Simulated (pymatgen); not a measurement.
# LiGe seen with X-rays and with neutrons

LiGe, tetragonal, space group I4₁/amd (No. 141), a = 4.031 Å and c = 23.014 Å (computed by DFT). Both patterns were computed from this one structure by kinematic theory, for Mo Kα₁ radiation (0.7093 Å) and neutrons of 1 Å (nuclear scattering alone). The axis Q = 4π sin θ/λ doesn’t depend on the wavelength, so lines of the same planes stand at the same place.

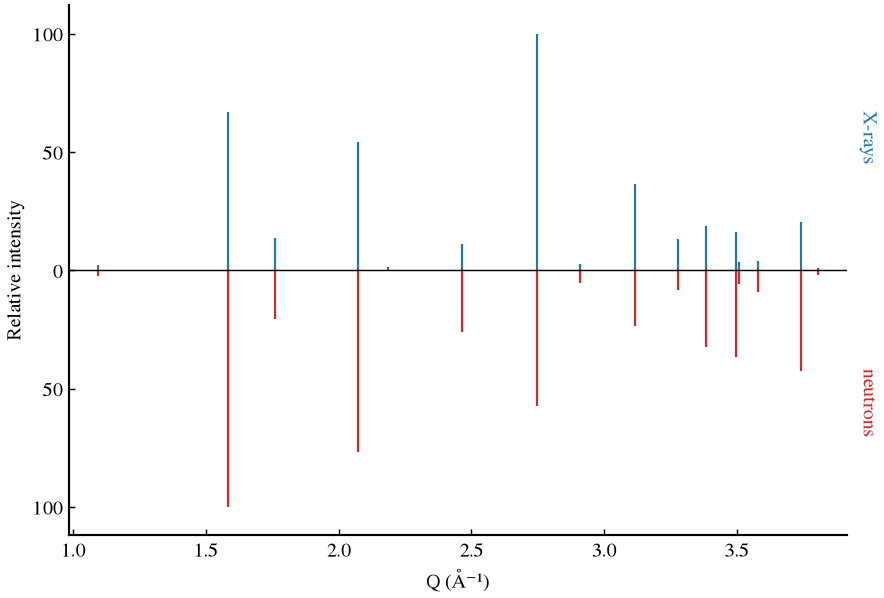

In the range that both cover, (116) (d = 2.288 Å) is the strongest line with X-rays and (101) (d = 3.971 Å) with neutrons. (101) goes from 67 % with X-rays to 100 % with neutrons. (116) goes from 100 % with X-rays to 57 % with neutrons. X-rays scatter from electrons, so Ge with 32 of them outweighs Li with 3, and the atoms' scattering falls off towards high Q. Neutrons scatter from nuclei, without such a fall-off, and with scattering lengths that have nothing to do with the number of electrons: 8.2 fm for Ge and −1.9 fm for Li. The negative sign of Li means a phase opposite to that of the other nuclei. The X-ray pattern was computed with B factors of 0.4 to 0.6 Å², the neutron pattern with B factors of 1.0 to 2.0 Å². Both patterns are scaled to their strongest line in the range shown; lines under about 2 % are missing. The structure is taken as given: this run doesn't tell whether it is the form that the compound takes at room conditions.

Wall times of the underlying runs (pymatgen, LiGe), all on 1 thread of Arm Neoverse V2, shared host:

| run | wall time |
| --- | --- |
| X-ray powder pattern | 1.2 s |
| neutron powder pattern | 1.3 s |
